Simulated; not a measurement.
A series of runs on SiC (Moissanite).

```yaml
crystal:
  lattice:
    - [3.08100, 0.00000, 0.00000]
    - [-1.54050, 2.66822, 0.00000]
    - [0.00000, 0.00000, 15.12480]
  atoms:
    - { symbol: Si, position: [0.00000, 0.00000, 0.00000] }
    - { symbol: Si, position: [0.00000, 0.00000, 0.50000] }
    - { symbol: Si, position: [0.33333, 0.66667, 0.16640] }
    - { symbol: Si, position: [0.66667, 0.33333, 0.66640] }
    - { symbol: Si, position: [0.66667, 0.33333, 0.33290] }
    - { symbol: Si, position: [0.33333, 0.66667, 0.83290] }
    - { symbol: C, position: [0.33333, 0.66667, 0.04120] }
    - { symbol: C, position: [0.66667, 0.33333, 0.54120] }
    - { symbol: C, position: [0.66667, 0.33333, 0.20800] }
    - { symbol: C, position: [0.33333, 0.66667, 0.70800] }
    - { symbol: C, position: [0.00000, 0.00000, 0.37460] }
    - { symbol: C, position: [0.00000, 0.00000, 0.87460] }
```

The cell and positions come from the Crystallography Open Database and are kept as given unless a step says otherwise.

Gaps on one mesh (6×6×2 mesh, 518 empty bands, screening to 150 eV, PAW set soft_1 files) as the start is changed. Program: an electronic-structure code.

```csv
run,exact-exchange fraction,start gap (eV),G0W0 gap (eV)
PBE,0,2.014,2.849
PBE with 10 % screened exact exchange,0.1,2.362,3.006
PBE with 40 % screened exact exchange,0.4,3.468,3.454
PBE with 50 % screened exact exchange,0.5,3.855,3.597
PBE with 75 % screened exact exchange,0.75,4.857,3.939
```

Q: Fit the last column against the exact-exchange fraction by a straight line and predict the withheld run, PBE with 60 % screened exact exchange (exact-exchange fraction = 0.6). How good is the prediction?

Least squares: the means are x = 0.35 and y = 3.369 eV; Σ(x − x̄)(y − ȳ) = 0.5396 and Σ(x − x̄)² = 0.37, so the slope is 1.458.

G0W0: 2.859 +1.4583 x eV, with an r.m.s. residual of 0.010 eV. It predicts 3.734 eV; the run gave 3.736 eV, a miss of +0.002 eV, 0 % of the range of the series. The miss is well under the scatter of the fit, which is partly luck.

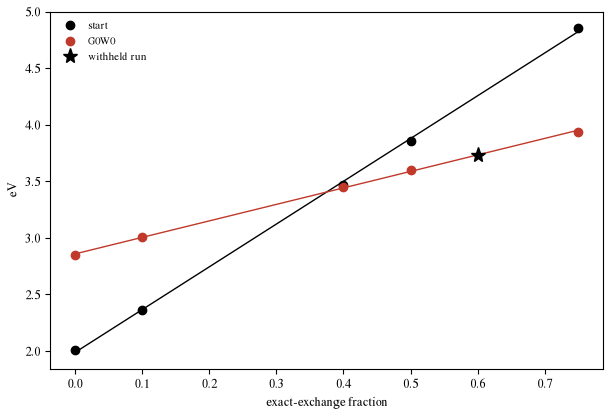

The fit and the withheld run.

The start's gap rises by 3.78 eV per unit and the G0W0 gap by 1.46 eV, 39 % of it: G0W0 removes part of the dependence on its start, not all.

Limits: not at the basis limit.

Measured cost of this study's runs, whether or not they are used above (G0W0, SiC, 12 atoms, k-mesh 6×6×2, cutoff 420 eV, 518 empty bands, screening cutoff 150 eV, contour deformation), all on 1 × NVIDIA H100 80GB HBM3 (shared by up to 6 runs) with 3 threads of AMD EPYC 7R13 (Zen 3), shared host:

| level | runs | wall time |
| --- | --- | --- |
| PBE | 1 | 34 s |
| screened hybrid | 5 | 79 s to 2.8 min each |

[Paths, hosts, dates, memory and timing lines, banners, echoed tables and standing remarks are left out of the program output.]

[Logs are printed without paths, hosts, clocks, repeated set-up lines and the standing remarks that a program may print on its own settings, such as how far it seeks lower states.]

[Runs of the session that timed out or met a known fault of the program may be left out.]

[Cells called generated may have been cut or substituted from an entry of the Crystallography Open Database or the Materials Project.]

[Hosts, paths, dates, database ids (printed as entryN), source tags and the programs' standing remarks are cut or masked in the printed files.]
